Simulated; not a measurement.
# Charge state 0 of Al_Mg in MgAl2C2 (P-3m1)

Wanted: the geometry of Al_Mg at charge 0 in MgAl2C2 (P-3m1), and the states that it brings. We take a cell of 90 host atoms with 1 Mg taken out and 1 Al put in.

Method: plane-wave PAW DFT, r2SCAN; relaxation and single points of a defect supercell.

### Step 1. The starting structure

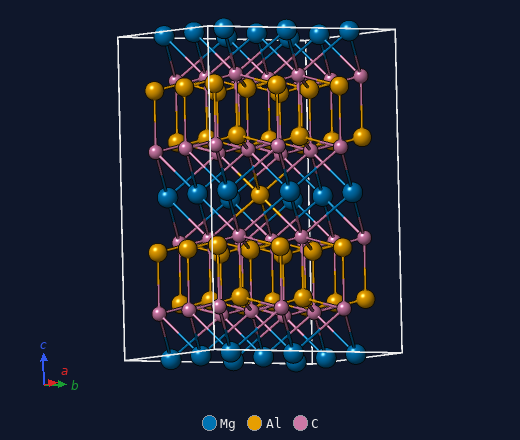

The starting structure, seen slightly off an axis (magnesium blue, aluminium orange, carbon pink). Some periodic images of atoms are drawn too.

The cell holds 90 atoms: 17 Mg, 37 Al and 36 C. Cell: a = 10.118 Å, b = 10.118 Å, c = 11.569 Å, α = 90.0°, β = 90.0°, γ = 120.0°. It derives from MgAl2C2 (space group P-3m1). Nearest the centre at fractional (0.667, 0.667, 0.500): Al86 at 0.00 Å, C79 at 2.50 Å, C55 at 2.50 Å, C45 at 2.50 Å, C49 at 2.50 Å, C85 at 2.50 Å, C89 at 2.50 Å, Al73 at 2.81 Å.

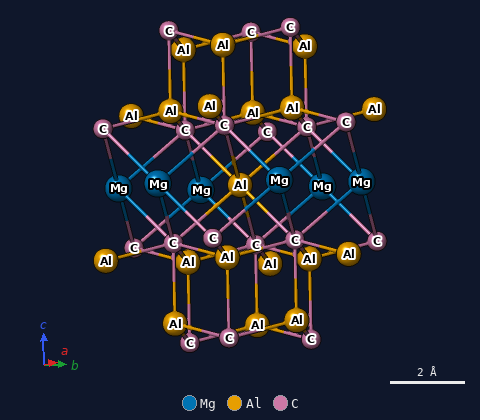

The atoms within 5 Å of the centre.

As a file:

```xyz
90
Lattice="10.1182 0.0000 0.0000 -5.0591 8.7626 0.0000 0.0000 0.0000 11.5686" Properties=species:S:1:pos:R:3 pbc="T T T"
Mg    0.0000    0.0000    0.0000
Al    1.6864    0.9736    2.0278
Al    0.0000    1.9472    3.7566
C     0.0000    1.9472    1.5638
C     1.6864    0.9736    4.2205
Mg    0.0000    0.0000    5.7843
Al    1.6864    0.9736    7.8121
Al    0.0000    1.9472    9.5409
C     0.0000    1.9472    7.3482
C     1.6864    0.9736   10.0048
Mg   -1.6864    2.9209    0.0000
Al    0.0000    3.8945    2.0278
Al   -1.6864    4.8681    3.7566
C    -1.6864    4.8681    1.5638
C     0.0000    3.8945    4.2205
Mg   -1.6864    2.9209    5.7843
Al    0.0000    3.8945    7.8121
Al   -1.6864    4.8681    9.5409
C    -1.6864    4.8681    7.3482
C     0.0000    3.8945   10.0048
Mg   -3.3727    5.8417    0.0000
Al   -1.6864    6.8154    2.0278
Al   -3.3727    7.7890    3.7566
C    -3.3727    7.7890    1.5638
C    -1.6864    6.8154    4.2205
Mg   -3.3727    5.8417    5.7843
Al   -1.6864    6.8154    7.8121
Al   -3.3727    7.7890    9.5409
C    -3.3727    7.7890    7.3482
C    -1.6864    6.8154   10.0048
Mg    3.3727    0.0000    0.0000
Al    5.0591    0.9736    2.0278
Al    3.3727    1.9472    3.7566
C     3.3727    1.9472    1.5638
C     5.0591    0.9736    4.2205
Mg    3.3727    0.0000    5.7843
Al    5.0591    0.9736    7.8121
Al    3.3727    1.9472    9.5409
C     3.3727    1.9472    7.3482
C     5.0591    0.9736   10.0048
Mg    1.6864    2.9209    0.0000
Al    3.3727    3.8945    2.0278
Al    1.6864    4.8681    3.7566
C     1.6864    4.8681    1.5638
C     3.3727    3.8945    4.2205
Mg    1.6864    2.9209    5.7843
Al    3.3727    3.8945    7.8121
Al    1.6864    4.8681    9.5409
C     1.6864    4.8681    7.3482
C     3.3727    3.8945   10.0048
Mg    0.0000    5.8417    0.0000
Al    1.6864    6.8154    2.0278
Al    0.0000    7.7890    3.7566
C     0.0000    7.7890    1.5638
C     1.6864    6.8154    4.2205
Mg    0.0000    5.8417    5.7843
Al    1.6864    6.8154    7.8121
Al    0.0000    7.7890    9.5409
C     0.0000    7.7890    7.3482
C     1.6864    6.8154   10.0048
Mg    6.7455    0.0000    0.0000
Al    8.4318    0.9736    2.0278
Al    6.7455    1.9472    3.7566
C     6.7455    1.9472    1.5638
C     8.4318    0.9736    4.2205
Mg    6.7455    0.0000    5.7843
Al    8.4318    0.9736    7.8121
Al    6.7455    1.9472    9.5409
C     6.7455    1.9472    7.3482
C     8.4318    0.9736   10.0048
Mg    5.0591    2.9209    0.0000
Al    6.7455    3.8945    2.0278
Al    5.0591    4.8681    3.7566
C     5.0591    4.8681    1.5638
C     6.7455    3.8945    4.2205
Mg    5.0591    2.9209    5.7843
Al    6.7455    3.8945    7.8121
Al    5.0591    4.8681    9.5409
C     5.0591    4.8681    7.3482
C     6.7455    3.8945   10.0048
Mg    3.3727    5.8417    0.0000
Al    5.0591    6.8154    2.0278
Al    3.3727    7.7890    3.7566
C     3.3727    7.7890    1.5638
C     5.0591    6.8154    4.2205
Al    3.3727    5.8417    5.7843
Al    5.0591    6.8154    7.8121
Al    3.3727    7.7890    9.5409
C     3.3727    7.7890    7.3482
C     5.0591    6.8154   10.0048
```

The host's dielectric constants go in as inputs: (7.68, 7.68, 8.94) for the electrons alone, (16.33, 16.33, 31.71) with the ions, computed on the host (DFPT, PBEsol).

The cell's shortest repeat is 10.1 Å.

The run is spin-polarised, with the moment locked to 1 μB.

### Step 2. Geometry, r2SCAN

Each atom starts 0.08 Å or so off its site in a random direction: a symmetric start keeps its symmetry, and would miss off-centre moves and Jahn–Teller distortions. Forces are taken at one point at (¼, ¼, ¼). The electron count is odd, so at least one spin is unpaired; this run locks the moment at 1 μB.

The input, q0_M1.relax/input.yaml:

```yaml
crystal:
  lattice:
    - [3.37272626, 0.0, 0.0]
    - [-1.68636313, 2.92086662, 0.0]
    - [0.0, 0.0, 5.78431583]
  atoms:
    - { symbol: Mg, position: [0.0, 0.0, 0.0] }
    - { symbol: Al, position: [0.66666667, 0.33333333, 0.35056139] }
    - { symbol: Al, position: [0.33333333, 0.66666667, 0.64943861] }
    - { symbol: C, position: [0.33333333, 0.66666667, 0.27036] }
    - { symbol: C, position: [0.66666667, 0.33333333, 0.72964] }
  supercell: [3, 3, 2]
  defects: [{ substitution: { at: 85, symbol: Al } }]
basis:
  ecutwfc: 500
  xc_grid: 2
hamiltonian:
  xc: r2scan
kpoints:
  mp_grid: { grid: [1, 1, 1], shift: [0.25, 0.25, 0.25] }
magnetization:
  spin_polarized: true
  initial_magnetization: 1
  spin_locking: { lock_magnetization: hard }
scf:
  occupations: { method: fixed }
  max_iter: 100
output:
  forces: true
  charged_corrections:
    epsilon: [7.68, 7.68, 8.94]
    static_epsilon: [16.33, 16.33, 31.71]
relax:
  f_tol: 0.02
  max_steps: 80
  random_displacement: { amplitude: 0.08, seed: 1962 }
checkpoint:
  write: "../q0_M1.relax.run"
  compress: false
  write_wavefunctions: true
  write_every: 100000
```

Started as:

```console
dft run input.yaml --threads 4 --pin off --max-ram 6594MiB --backend cpu --events-out ev --progress --plain --runs-dir out
```

Numbers of over 12 decimals in the logs are rounded to 6 here.

What it wrote:

```text
[... repeated set-up lines and file paths are left out, and long positions are rounded to six places ...]
Warning: This run holds its total moment fixed (magnetization.spin_locking.lock_magnetization: hard) and mixes its density by anderson or broyden (scf.mixing.algorithm, typed or taken by auto). [...]
Engine: dft, aarch64-unknown-linux-gnu
Pseudopotentials: kind: paw
Pseudopotential: Mg, paw, valence charge 10, recommended cutoff 500 eV (meta_gga), Mg.paw
Pseudopotential: Al, paw, valence charge 3, recommended cutoff 500 eV (meta_gga), Al.paw
Pseudopotential: C, paw, valence charge 4, recommended cutoff 500 eV (meta_gga), C.paw
Functional definition: r2SCAN
  parameter k0 = 0.174
  parameter k1 = 0.065
  parameter a1 = 4.9479
  exchange = r2scan_x(k0 = k0, k1 = k1, a1 = a1)
  correlation = r2scan_c
Crystal: 90 atoms, lattice volume = 1025.693 Å³
Basis set: ecut = 500 eV, 25975 PW (Γ), exchange–correlation on 150×150×180 points (8 copies of the dense FFT grid, shifted against one another)
Bands: 303, of which v1, the nominal top of the filled ones, is band 213 counted from 1 (212 counted from 0)
Symmetry: 1 space group operations
k-points: 1
Non-local potential: Mg, projectors of the file, l = 0: 3, l = 1: 2, l = 2: 1
Non-local potential: Al, projectors of the file, l = 0: 2, l = 1: 2, l = 2: 1
Non-local potential: C, projectors of the file, l = 0: 2, l = 1: 2, l = 2: 1
PAW form: soft (Blöchl's): semilocal exchange-correlation on the pseudo side does not see the compensation charge
PAW frozen core: Mg, regenerated for the run's functional (the file was generated under x = pbe(κ = 0.804, μ = 0.219515), c = pbe(β = 0.066725))
PAW frozen core: Al, regenerated for the run's functional (the file was generated under x = pbe(κ = 0.804, μ = 0.219515), c = pbe(β = 0.066725))
PAW frozen core: C, regenerated for the run's functional (the file was generated under x = pbe(κ = 0.804, μ = 0.219515), c = pbe(β = 0.066725))
PAW one-centre angular grid: Mg, 302 points (default); XC on 224 Gauss nodes
PAW one-centre angular grid: Al, 302 points (default); XC on 160 Gauss nodes
PAW one-centre angular grid: C, 302 points (default); XC on 239 of its mesh's 2573 points in the sphere
Initial density: superposition of atomic densities (chi_scale 0.1, normalization cell, long waves kept (reshape's long-wave potential 0.33 eV rms))
Starting moments: Σ|m| = 1 μB on 90 of 90 sites
Initial wavefunctions: pseudopotential atomic-orbital guess
Functional: x = r2scan, c = r2scan; τ floored in thin density (d = 2e-4 eV/Å³)
SCF iter   1: F=—  HF=-61847.729487 eV  |F-HF|=—  |Δ(HF+E_count)|=         —  Δρ=5.07e-2 (↑4.98e-2 ↓5.07e-2)  dr2=1.54e2  dr2_τ=3.73e0  dr2_m=6.96e-3  M=1.000 μB ∫|m|=1.001 μB  β_m=1.20  ethr=3.10e-3  ⟨swp⟩=4.0  Hψ=1818  notcnv=0  defer=170
preconditioner: auto → Resta (q_TF=auto, 2.356 Å⁻¹)  ε∞=3.8  [insulator: Δε(μ)=0.093 eV  Ē_g=11.819 eV  n_scr=224 (ndim 8)  ℏωp=19.7 eV  f_vac=0.000  ε∞_Penn≈3.8]
spin=Collinear: Resta preconditioning applied to the charge; magnetization (m = ρ↑ − ρ↓) channel mixes plain (no charge-response kernel on spin).
SCF iter   2: F=—  HF=-61823.017798 eV  |F-HF|=—  |Δ(HF+E_count)|=    2.47e1  Δρ=2.91e-2 (↑2.90e-2 ↓2.91e-2)  dr2=4.99e1  dr2_τ=3.45e-1  dr2_m=5.17e-4  M=1.000 μB ∫|m|=1.120 μB  β_m=1.20  ethr=3.10e-3  ⟨swp⟩=2.0  Hψ=922  notcnv=0  defer=172  κ⁻¹=1.0e0(r=1)
SCF iter   3: F=—  HF=-61815.089355 eV  |F-HF|=—  |Δ(HF+E_count)|=    7.93e0  Δρ=1.23e-2 (↑1.22e-2 ↓1.23e-2)  dr2=4.82e0  dr2_τ=2.90e-2  dr2_m=8.70e-4  M=1.000 μB ∫|m|=1.270 μB  β_m=1.20  ethr=3.10e-3  ⟨swp⟩=3.0  Hψ=831  notcnv=0  defer=175  κ⁻¹=7.0e-2(r=2)
SCF iter   4: F=—  HF=-61815.774838 eV  |F-HF|=—  |Δ(HF+E_count)|=   6.85e-1  Δρ=8.28e-3 (↑8.28e-3 ↓8.22e-3)  dr2=1.81e0  dr2_τ=1.37e-2  dr2_m=6.22e-4  M=1.000 μB ∫|m|=1.271 μB  β_m=1.20  ethr=1.13e-3  ⟨swp⟩=2.5  Hψ=678  notcnv=0  defer=177  κ⁻¹=4.5e-3(r=3)
SCF iter   5: F=—  HF=-61816.346217 eV  |F-HF|=—  |Δ(HF+E_count)|=   5.71e-1  Δρ=1.64e-3 (↑1.64e-3 ↓1.50e-3)  dr2=1.21e-1  dr2_τ=5.64e-4  dr2_m=7.94e-4  M=1.000 μB ∫|m|=1.270 μB  β_m=1.20  ethr=4.25e-4  ⟨swp⟩=3.0  Hψ=660  notcnv=0  defer=177  κ⁻¹=1.8e-4(r=4)
SCF iter   6: F=—  HF=-61816.364475 eV  |F-HF|=—  |Δ(HF+E_count)|=   1.83e-2  Δρ=8.78e-4 (↑7.54e-4 ↓8.78e-4)  dr2=3.50e-2  dr2_τ=1.84e-4  dr2_m=7.24e-4  M=1.000 μB ∫|m|=1.206 μB  β_m=1.20  ethr=2.84e-5  ⟨swp⟩=3.0  Hψ=733  notcnv=0  defer=177  κ⁻¹=1.0e-4(r=5)
SCF iter   7: F=—  HF=-61816.368395 eV  |F-HF|=—  |Δ(HF+E_count)|=   3.92e-3  Δρ=4.40e-4 (↑3.69e-4 ↓4.40e-4)  dr2=8.16e-3  dr2_τ=3.48e-5  dr2_m=1.15e-4  M=1.000 μB ∫|m|=1.197 μB  β_m=1.20  ethr=8.24e-6  ⟨swp⟩=3.0  Hψ=662  notcnv=0  defer=177  κ⁻¹=3.3e-5(r=6)
SCF iter   8: F=—  HF=-61816.371782 eV  |F-HF|=—  |Δ(HF+E_count)|=   3.39e-3  Δρ=1.98e-4 (↑1.98e-4 ↓1.87e-4)  dr2=3.15e-3  dr2_τ=1.52e-5  dr2_m=4.40e-5  M=1.000 μB ∫|m|=1.210 μB  β_m=1.20  ethr=1.92e-6  ⟨swp⟩=2.5  Hψ=900  notcnv=0  defer=177  κ⁻¹=9.8e-6(r=7)
SCF iter   9: F=—  HF=-61816.371778 eV  |F-HF|=—  |Δ(HF+E_count)|=   4.54e-6  Δρ=1.51e-4 (↑1.51e-4 ↓1.45e-4)  dr2=1.44e-3  dr2_τ=3.47e-6  dr2_m=8.90e-6  M=1.000 μB ∫|m|=1.212 μB  β_m=1.20  ethr=7.42e-7  ⟨swp⟩=2.0  Hψ=655  notcnv=0  defer=177  κ⁻¹=4.6e-6(r=8)
SCF iter  10: F=—  HF=-61816.372055 eV  |F-HF|=—  |Δ(HF+E_count)|=   2.77e-4  Δρ=8.16e-5 (↑8.16e-5 ↓6.36e-5)  dr2=3.05e-4  dr2_τ=1.45e-6  dr2_m=1.02e-5  M=1.000 μB ∫|m|=1.214 μB  β_m=1.20  ethr=3.38e-7  ⟨swp⟩=2.5  Hψ=730  notcnv=0  defer=177  κ⁻¹=8.4e-7(r=8)
SCF iter  11: F=—  HF=-61816.372159 eV  |F-HF|=—  |Δ(HF+E_count)|=   1.04e-4  Δρ=4.41e-5 (↑4.41e-5 ↓3.29e-5)  dr2=9.26e-5  dr2_τ=3.83e-7  dr2_m=1.82e-6  M=1.000 μB ∫|m|=1.212 μB  β_m=1.20  ethr=7.17e-8  ⟨swp⟩=2.0  Hψ=725  notcnv=0  defer=177  κ⁻¹=7.2e-6(r=8)
SCF iter  12: F=—  HF=-61816.372191 eV  |F-HF|=—  |Δ(HF+E_count)|=   3.19e-5  Δρ=1.81e-5 (↑1.81e-5 ↓1.77e-5)  dr2=1.14e-5  dr2_τ=6.66e-8  dr2_m=8.42e-8  M=1.000 μB ∫|m|=1.211 μB  β_m=1.20  ethr=2.18e-8  ⟨swp⟩=2.5  Hψ=726  notcnv=0  defer=177  κ⁻¹=2.5e-6(r=8)
SCF iter  13: F=-61816.372190 eV  HF=-61816.372190 eV  |F-HF|=2.67e-7  |Δ(HF+E_count)|=   7.89e-7  Δρ=7.40e-6 (↑6.91e-6 ↓7.40e-6)  dr2=1.84e-6  dr2_τ=1.04e-8  dr2_m=2.84e-8  M=1.000 μB ∫|m|=1.211 μB  ethr=2.35e-9  ⟨swp⟩=3.5  Hψ=1257  notcnv=0
SCF 1 converged in 13 iterations: F = -61816.372190 eV  dr2 = 1.84e-6
  greatest PAW one-centre occupation: 1.000 electrons in one spin orbital (limit 2), on the Mg atom at site 5 (counted from 0), in its partial waves of l = 0
relax step   1: F+E_penalty+E_count = -61816.37219042 eV  Δ(F+E_penalty+E_count) = +0.000e0 eV  max|allowed force component| = 2.881e0 eV/Å  Δτ_max = 0.0000 Å  (13 SCF iters, dr2 threshold 1.00e-5 eV, accepted)
[... the SCF cycles and remarks between the steps are left out from here to the last step ...]
relax step   2: F+E_penalty+E_count = -61819.63651879 eV  Δ(F+E_penalty+E_count) = -3.264e0 eV  max|allowed force component| = 1.568e0 eV/Å  Δτ_max = 0.1093 Å  (8 SCF iters, dr2 threshold 1.00e-4 eV, accepted)
relax step   3: F+E_penalty+E_count = -61820.70322344 eV  Δ(F+E_penalty+E_count) = -1.067e0 eV  max|allowed force component| = 1.306e-1 eV/Å  Δτ_max = 0.1103 Å  (8 SCF iters, dr2 threshold 1.00e-4 eV, accepted)
relax step   4: F+E_penalty+E_count = -61820.71984905 eV  Δ(F+E_penalty+E_count) = -1.663e-2 eV  max|allowed force component| = 8.149e-2 eV/Å  Δτ_max = 0.0339 Å  (9 SCF iters, dr2 threshold 1.07e-6 eV, accepted)
relax step   5: F+E_penalty+E_count = -61820.72458275 eV  Δ(F+E_penalty+E_count) = -4.734e-3 eV  max|allowed force component| = 4.855e-2 eV/Å  Δτ_max = 0.0475 Å  (9 SCF iters, dr2 threshold 4.15e-7 eV, accepted)
relax step   6: F+E_penalty+E_count = -61820.67613215 eV  Δ(F+E_penalty+E_count) = +4.845e-2 eV  max|allowed force component| = 3.763e-1 eV/Å  Δτ_max = 0.0710 Å  (9 SCF iters, dr2 threshold 8.37e-7 eV, rejected (line search))
relax step   7: F+E_penalty+E_count = -61820.72460078 eV  Δ(F+E_penalty+E_count) = -1.803e-5 eV  max|allowed force component| = 1.222e-1 eV/Å  Δτ_max = 0.0355 Å  (10 SCF iters, accepted)
relax step   8: F+E_penalty+E_count = -61820.72639395 eV  Δ(F+E_penalty+E_count) = -1.793e-3 eV  max|allowed force component| = 1.774e-2 eV/Å  Δτ_max = 0.0266 Å  (7 SCF iters, dr2 threshold 5.30e-6 eV, accepted)
iter 1 solved again at ethr=3.89e-11 eV; its pass at ethr=3.10e-3 eV (dr2=1.65e-7 eV) is discarded
SCF iter   1: F=—  HF=-61820.726394 eV  |F-HF|=—  |Δ(HF+E_count)|=         —  Δρ=2.29e-6 (↑2.29e-6 ↓2.20e-6)  dr2=1.66e-7  dr2_τ=1.02e-9  dr2_m=7.32e-9  M=1.000 μB ∫|m|=1.188 μB  β_m=1.20  ethr=3.89e-11  ⟨swp⟩=1.0  Hψ=1370  notcnv=0  defer=170
SCF iter   2: F=—  HF=-61820.726394 eV  |F-HF|=—  |Δ(HF+E_count)|=   7.57e-8  Δρ=1.59e-6 (↑1.52e-6 ↓1.59e-6)  dr2=9.37e-8  dr2_τ=4.53e-10  dr2_m=7.14e-10  M=1.000 μB ∫|m|=1.188 μB  β_m=1.20  ethr=2.35e-11  ⟨swp⟩=1.5  Hψ=1356  notcnv=0  κ⁻¹=1.0e0(r=1)
SCF iter   3: F=—  HF=-61820.726394 eV  |F-HF|=—  |Δ(HF+E_count)|=   5.07e-8  Δρ=7.68e-7 (↑7.55e-7 ↓7.68e-7)  dr2=2.03e-8  dr2_τ=9.25e-11  dr2_m=7.44e-10  M=1.000 μB ∫|m|=1.188 μB  β_m=1.20  ethr=2.20e-11  ⟨swp⟩=3.0  Hψ=1292  notcnv=0  κ⁻¹=1.3e-1(r=2)
SCF iter   4: F=-61820.726394 eV  HF=-61820.726394 eV  |F-HF|=4.47e-9  |Δ(HF+E_count)|=   1.62e-8  Δρ=4.57e-7 (↑3.93e-7 ↓4.57e-7)  dr2=8.10e-9  dr2_τ=2.56e-11  dr2_m=1.54e-10  M=1.000 μB ∫|m|=1.188 μB  ethr=4.77e-12  ⟨swp⟩=2.0  Hψ=1039  notcnv=0
SCF 9 converged in 4 iterations: F = -61820.726394 eV  dr2 = 8.10e-9
relax step   9: F+E_penalty+E_count = -61820.72639401 eV  Δ(F+E_penalty+E_count) = -6.665e-8 eV  max|allowed force component| = 1.770e-2 eV/Å  Δτ_max = 0.0000 Å  (4 SCF iters, accepted)
NSCF: frozen V_eff on 1 k-points
the band table was solved once a step of the walk had ended and its energy, with any forces and stress, was formed, with the checks that follow a solve (2904 applications of the Hamiltonian). They found nothing against the state; [...]
iter 1 solved again at ethr=1.90e-12 eV; its pass at ethr=3.10e-3 eV (dr2=8.09e-9 eV) is discarded
SCF iter   1: F=—  HF=-61820.726394 eV  |F-HF|=—  |Δ(HF+E_count)|=         —  Δρ=4.57e-7 (↑3.93e-7 ↓4.57e-7)  dr2=8.06e-9  dr2_τ=2.56e-11  dr2_m=1.54e-10  M=1.000 μB ∫|m|=1.188 μB  β_m=1.20  ethr=1.90e-12  ⟨swp⟩=2.0  Hψ=1766  notcnv=0
SCF iter   2: F=-61820.726394 eV  HF=-61820.726394 eV  |F-HF|=3.00e-9  |Δ(HF+E_count)|=   2.75e-9  Δρ=3.24e-7 (↑3.06e-7 ↓3.24e-7)  dr2=4.61e-9  dr2_τ=1.16e-11  dr2_m=1.48e-11  M=1.000 μB ∫|m|=1.188 μB  ethr=1.90e-12  ⟨swp⟩=2.0  Hψ=1037  notcnv=0
SCF 10 converged in 2 iterations: F = -61820.726394 eV  dr2 = 4.61e-9
NSCF: frozen V_eff on 1 k-points
the band table was solved once a step of the walk had ended and its energy, with any forces and stress, was formed, with the checks that follow a solve (1844 applications of the Hamiltonian). They found nothing against the state; [...]
SCF converged after 2 iterations
Stability not checked: this state was not tested for a lower state beside it, because the mixer in use, unlike msr1, does not test its closes by its own steps (another_mixer; see scf.mixing.algorithm and scf.lower_state_search)
Magnetization: 1.0000 μB (213.0000 up, 212.0000 down)
Absolute magnetization: 1.1928 μB (∫|ρ↑−ρ↓|, with the PAW one-centre terms)
Spin contamination: 0.0014 ħ² per cell (⟨S²⟩ above its minimum at these occupations)
Per-site moments (μB) at R_I (Å): [(0.00289044, 1.021961), (0.00218271, 0.825829), (0.00208999, 0.825920), [... 87 left out ...]
Free energy (F): -61820.726394 eV
Harris-Foulkes:  -61820.726394 eV  (|F-HF|=3.00e-9)
Internal energy: -61820.726394 eV  (E = F + TS)
E sigma→0 (E₀):  -61820.726394 eV
Fermi energy:    10.899124 (↑ 10.899124, ↓ 8.324650) eV
--- Per-component energies (eV) ---
  E_band       = -4941.090004
  E_kinetic    = 5463.533664
  E_local      = -31603.509618  (includes V_loc(G=0)·N_el)
  E_nonlocal   = 2914.390008
  E_hartree    = 11715.485093
  E_xc         = -3599.881998
  E_vxc        = -4269.779337  (∫ρ·V_xc dr)
  E_paw        = -26167.021387  (= ΣΔE_a)
  E_vpaw       = -1092.887879  (= ΣTr[D̂ρ^β])
  E_aug_tail   = 0.000079  (compensation charges beyond the density's cutoff)
  E_vtau       = 216.192870  (kinetic-family band-sum trace: ∫τ·v_τ [+ j·A + Jᵃ·Aᵃ] dr)
  E_ewald      = -20540.160844
  E_core_change = -3.561391  (= ΣΔE_core)
  E_smearing   = -0.000000  (= −TS)
  E_closure    = 0.000000  (closes the sum)
  Σ components = -61820.726394   (vs F -61820.726394, Δ=0.00e0)
--- Forces (eV/Å), atoms counted from 1 ---
  atom   1  Mg     0.00060717     0.00336331    -0.00402080
  atom   2  Al    -0.00690724     0.00667160     0.00355375
  [... 40 atoms left out ...]
  atom  43  Al     0.00255407    -0.01040632     0.00316007
  [... 1 atom left out ...]
  atom  45  C     -0.00552089     0.01292415    -0.00333971
  [... 3 atoms left out ...]
  atom  49  C      0.00577305    -0.00629733     0.00002980
  [... 5 atoms left out ...]
  atom  55  C     -0.00847692     0.01041588    -0.00822045
  [... 1 atom left out ...]
  atom  57  Al    -0.00110721     0.00756669    -0.00322720
  [... 15 atoms left out ...]
  atom  73  Al     0.00622689    -0.01197230     0.00258166
  [... 5 atoms left out ...]
  atom  79  C     -0.00270876    -0.00538411    -0.00290497
  [... 5 atoms left out ...]
  atom  85  C     -0.00839427     0.00905372    -0.00269485
  atom  86  Al     0.00223974    -0.00431858     0.00077568
  [... 2 atoms left out ...]
  atom  89  C      0.00443930    -0.00015288     0.00193433
  [... 1 atom left out ...]
  max |Σ_I F_I| component: 2.18e-2 eV/Å
--- Band table (eV) ---
  k-point 0 ↑: bands = ["-69.5986", "-69.5967", "-69.5582", "-69.5425", [... 295 left out ...] "16.5859", "16.6257", "16.6609", "16.6813"]
  k-point 0 ↓: bands = ["-69.5973", "-69.5954", "-69.5571", "-69.5414", [... 295 left out ...] "16.6038", "16.6485", "16.6776", "16.7024"]
--- Relaxed structure (9 steps of the walk, 8 accepted, 0 SCFs on fresh bases) ---
  F+E_penalty+E_count = -61820.72639401 eV   max|allowed force component| = 1.770e-2 eV/Å
  atoms:
    - { symbol: Mg, position: [0.001311, 0.002257, -5.073361646748758e-5] }
    - { symbol: Al, position: [0.221723, 0.111743, 0.176513] }
    [... 40 atoms left out ...]
    - { symbol: Al, position: [0.443736, 0.556123, 0.325124] }
    [... 1 atom left out ...]
    - { symbol: C, position: [0.557069, 0.449630, 0.370686] }
    [... 3 atoms left out ...]
    - { symbol: C, position: [0.449264, 0.558286, 0.628384] }
    [... 5 atoms left out ...]
    - { symbol: C, position: [0.557597, 0.777102, 0.370582] }
    [... 1 atom left out ...]
    - { symbol: Al, position: [0.554869, 0.778641, 0.674626] }
    [... 15 atoms left out ...]
    - { symbol: Al, position: [0.777673, 0.556243, 0.325454] }
    [... 5 atoms left out ...]
    - { symbol: C, position: [0.775788, 0.557606, 0.629657] }
    [... 5 atoms left out ...]
    - { symbol: C, position: [0.883719, 0.776708, 0.371365] }
    - { symbol: Al, position: [0.666767, 0.668959, 0.500136] }
    [... 2 atoms left out ...]
    - { symbol: C, position: [0.775358, 0.884231, 0.628485] }
    [... 1 atom left out ...]
```

Run time: 8.9 min. Hardware: 4 threads of Arm Neoverse V2, shared host; peak memory 4.5 GiB.

(Part 1 of 2 ends here.)

[Logs are printed without paths, hosts, clocks, repeated set-up lines and the standing remarks that a program may print on its own settings, such as how far it seeks lower states.]

[Hosts, paths, dates, database ids (printed as entryN), source tags and the programs' standing remarks are cut or masked in the printed files.]

[A defect's name tells the site on which it was built; relaxed atoms can leave that site.]

[For some hosts the program warned that the k-mesh of the response run may be too coarse for force constants and the static dielectric constant; such warnings are not shown here.]
